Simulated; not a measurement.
# C2H7BO: single points with varied inputs, part 2 of 2

Gaussian basis; the settings change from run to run. Earlier steps stand in the parts before.

## 9. BHLYP/aug-cc-pVTZ

Set apart from the defaults: multiplicity 3, D3(BJ) dispersion.

Input file in.yaml:

```yaml
crystal:
  periodic: [false, false, false]
  atoms:
    - {symbol: B, position_ang: [-0.067055, 1.412265, -0.961502]}
    - {symbol: C, position_ang: [-0.483735, 0.136020, -0.186628]}
    - {symbol: C, position_ang: [0.605926, -0.653130, 0.511105]}
    - {symbol: O, position_ang: [0.179504, -1.914993, 0.983605]}
    - {symbol: H, position_ang: [1.081685, 1.643237, -1.217117]}
    - {symbol: H, position_ang: [-0.904450, 2.167263, -1.364570]}
    - {symbol: H, position_ang: [-0.932376, -0.494583, -0.978085]}
    - {symbol: H, position_ang: [-1.326482, 0.341588, 0.487538]}
    - {symbol: H, position_ang: [1.033370, -0.057023, 1.329831]}
    - {symbol: H, position_ang: [1.419739, -0.860480, -0.187519]}
    - {symbol: H, position_ang: [-0.540726, -1.777163, 1.604041]}
basis:
  gaussian: {orbitals: aug-cc-pVTZ}
magnetization: {spin_polarized: true, initial_magnetization: 2}
hamiltonian: {xc: {name: BHLYP}, dispersion: d3bj}
output: {forces: true}
```

The run is started by

```bash
dft run in.yaml --threads 2 --pin off --events-out ev --progress --plain --max-ram 4352MiB
```

The log of the run:

```text
Functional definition: BHLYP
  name "BHLYP"
  cite "Becke, J. Chem. Phys. 98, 1372 (1993) doi:10.1063/1.464304"
  cite "Becke, Phys. Rev. A 38, 3098 (1988) doi:10.1103/PhysRevA.38.3098"
  cite "Lee, Yang & Parr, Phys. Rev. B 37, 785 (1988) doi:10.1103/PhysRevB.37.785"
  parameter a = 0.5
  exchange = (1 - a)*b88_x + a*exact_x
  correlation = lyp_c
1395 factors; their error is unknown
mean field evaluation 1: about -4897.0179 eV, gradient 3.6e1 eV
mean field evaluation 2: about -4888.2898 eV, gradient 4.6e1 eV
mean field evaluation 4: about -4903.7025 eV, gradient 5.0e0 eV
mean field evaluation 8: about -4904.1733 eV, gradient 1.8e0 eV
mean field evaluation 16: about -4904.2219 eV, gradient 1.6e-1 eV
mean field evaluation 32: about -4904.2314 eV, gradient 5.6e-6 eV
mean field -4904.23136860 eV, -180.2271785888 hartree, gradient 5.6e-6 eV, S^2 2.010112; 2 other end points of the search recorded, 0 dependent functions left out
the calculation of the forces begins
reference -4904.23159631 eV, -180.2271869567 hartree; 17, 15 occupied and 328, 330 virtual orbitals, 1395 factors
Total energy: -4904.45099332 eV, -180.2352496483 hartree
Atom 0 at    -0.067055     1.412265    -0.961502 Å, force    -0.005264    -2.797622     2.469341 eV/Å
Atom 1 at    -0.483735     0.136020    -0.186628 Å, force    -1.612880     0.347693    -1.668961 eV/Å
Atom 2 at     0.605926    -0.653130     0.511105 Å, force     0.927117    -0.412130     0.506198 eV/Å
Atom 3 at     0.179504    -1.914993     0.983605 Å, force    -0.339227     0.642565     0.128131 eV/Å
Atom 4 at     1.081685     1.643237    -1.217117 Å, force     0.579418     1.382381    -0.972826 eV/Å
Atom 5 at    -0.904450     2.167263    -1.364570 Å, force    -0.055075     1.479194    -0.982376 eV/Å
Atom 6 at    -0.932376    -0.494583    -0.978085 Å, force     0.295200    -0.297363     0.610964 eV/Å
Atom 7 at    -1.326482     0.341588     0.487538 Å, force     0.430068    -0.024365     0.281913 eV/Å
Atom 8 at     1.033370    -0.057023     1.329831 Å, force    -0.281250    -0.190655    -0.275445 eV/Å
Atom 9 at     1.419739    -0.860480    -0.187519 Å, force    -0.325499     0.017061     0.211011 eV/Å
Atom 10 at    -0.540726    -1.777163     1.604041 Å, force     0.387391    -0.146758    -0.307950 eV/Å
Dipole moment:    -0.161752     0.200861     0.115958 e Å
```

It took 26 s on 2 threads of Intel Xeon 6975P-C, shared host; peak memory 1.6 GiB.

Largest force 3.732 eV/Å, dipole 1.36 D, ⟨S²⟩ 2.010.

## 10. PBE/def2-TZVP

This run has charge -1, multiplicity 2, restricted open-shell orbitals, high accuracy, the search for lower states set to off.

in.yaml: that of step 9 with these lines changed.

```diff
@@ -15,5 +15,8 @@
 basis:
-  gaussian: {orbitals: aug-cc-pVTZ}
-magnetization: {spin_polarized: true, initial_magnetization: 2}
-hamiltonian: {xc: {name: BHLYP}, dispersion: d3bj}
+  gaussian: {orbitals: def2-TZVP}
+total_charge: -1
+magnetization: {spin_polarized: false, initial_magnetization: 1}
+hamiltonian: {xc: {name: PBE}}
+accuracy: high
+scf: {lower_state_search: off}
 output: {forces: true}
```

Launched as before.

The log of the run:

```text
Functional definition: PBE
  name "PBE"
  cite "Perdew, Burke & Ernzerhof, Phys. Rev. Lett. 77, 3865 (1996) doi:10.1103/PhysRevLett.77.3865"
  parent pbe
  parameter kappa = 0.804
  parameter beta = 0.06672455060314922
  exchange = pbe_x(kappa = kappa, mu = beta*pi^2/3)
  correlation = pbe_c(beta = beta)
these checks for a lower state are left out or cut short: stability, starts, cluster_reference, orbital_swaps, neighbouring_geometries, increment
3130 factors; integrals over basis functions are off by at most 3.6e-9 eV
mean field evaluation 1: about -4897.6426 eV, gradient 5.1e1 eV
mean field evaluation 2: about -4897.6332 eV, gradient 5.1e1 eV
mean field evaluation 4: about -4903.8669 eV, gradient 2.6e1 eV
mean field evaluation 8: about -4905.5298 eV, gradient 4.7e-1 eV
mean field evaluation 16: about -4905.5291 eV, gradient 3.5e-7 eV
mean field -4905.52905604 eV, -180.2748677223 hartree, gradient 3.6e-8 eV, S^2 0.750000; 0 other end points of the search recorded, 0 dependent functions left out
the calculation of the forces begins
reference -4905.52906017 eV, -180.2748678741 hartree; 17, 16 occupied and 149, 150 virtual orbitals, 3130 factors
Total energy: -4905.52906017 eV, -180.2748678741 hartree
Atom 0 at    -0.067055     1.412265    -0.961502 Å, force     0.563279     1.229305    -0.170924 eV/Å
Atom 1 at    -0.483735     0.136020    -0.186628 Å, force    -0.287448    -0.878751    -0.237086 eV/Å
Atom 2 at     0.605926    -0.653130     0.511105 Å, force    -0.461890     0.891221    -0.399789 eV/Å
Atom 3 at     0.179504    -1.914993     0.983605 Å, force     0.356742    -1.508309     0.257158 eV/Å
Atom 4 at     1.081685     1.643237    -1.217117 Å, force     0.507761     0.046220    -0.146071 eV/Å
Atom 5 at    -0.904450     2.167263    -1.364570 Å, force    -0.392500     0.320871    -0.189955 eV/Å
Atom 6 at    -0.932376    -0.494583    -0.978085 Å, force    -0.032487    -0.542146     0.158700 eV/Å
Atom 7 at    -1.326482     0.341588     0.487538 Å, force    -0.160318    -0.011829     0.499402 eV/Å
Atom 8 at     1.033370    -0.057023     1.329831 Å, force     0.151354     0.246497     0.244626 eV/Å
Atom 9 at     1.419739    -0.860480    -0.187519 Å, force     0.206464    -0.051331    -0.233438 eV/Å
Atom 10 at    -0.540726    -1.777163     1.604041 Å, force    -0.450957     0.258252     0.217378 eV/Å
Dipole moment:    -0.125964    -1.323555     0.981091 e Å
Checks for a lower state left out: stability, starts, cluster_reference, orbital_swaps, neighbouring_geometries, increment
```

Run time: 8 s. Hardware: 2 threads of Intel Xeon 6975P-C, shared host; peak memory 0.54 GiB.

Largest force 1.571 eV/Å.

## 11. All runs side by side

```tsv
level	charge	multiplicity	geometry	functions	energy (eV)	time
RPA/def2-SVP	0	1	relaxed	91	-4894.205	0.45 s
wB97X/STO-3G	0	1	relaxed	27	-4846.970	1.5 s
BHLYP/6-31++G**	0	1	relaxed	118	-4908.444	0.9 s
revPBE/cc-pVTZ-DK	0	3	relaxed, point charge	218	-4911.166	6.5 s
RPA/cc-pVTZ-DK	1	2	relaxed	218	-4901.758	42 s
r2SCAN/def2-TZVPD	0	1	relaxed	214	-4911.876	2.9 s
wB97X-V/STO-3G	0	1	shaken	27	-4846.453	1.4 s
BHLYP/aug-cc-pVTZ	0	3	relaxed	345	-4904.451	26 s
PBE/def2-TZVP	-1	2	relaxed	166	-4905.529	8 s
```

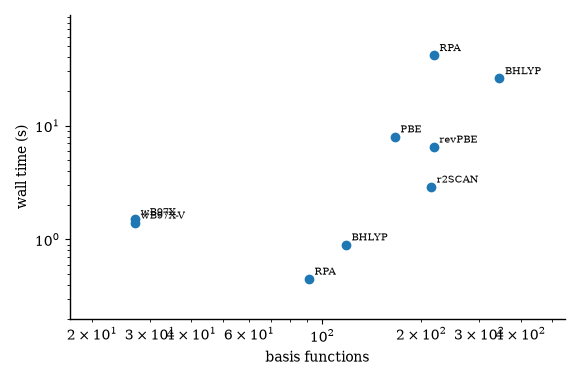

Wall time against the number of basis functions (shared host).

## 12. Results

The summary covers parts 1 to 2.

```
                                         quantity                 value
                                             runs                     9
                                         quickest  RPA/def2-SVP, 0.45 s
                                          slowest  RPA/cc-pVTZ-DK, 42 s
spread of total energies, same state and geometry               64.9 eV
                  dipole, same state and geometry        1.30 to 1.73 D
```

What this shows: Run time spans a factor of 92, from RPA/def2-SVP to RPA/cc-pVTZ-DK. The jobs differ in tasks and options as well as level. The totals spread over 65 eV; they can't be compared across methods or bases. At the PBE0-D4/def2-TZVP geometry and in the same state, runs without warnings or point charges leave forces up to 4.23 eV/Å (wB97X/STO-3G), against 4.7 eV/Å where the atoms were moved. At that geometry and state the dipole changes by 33 % between the lowest and highest value.
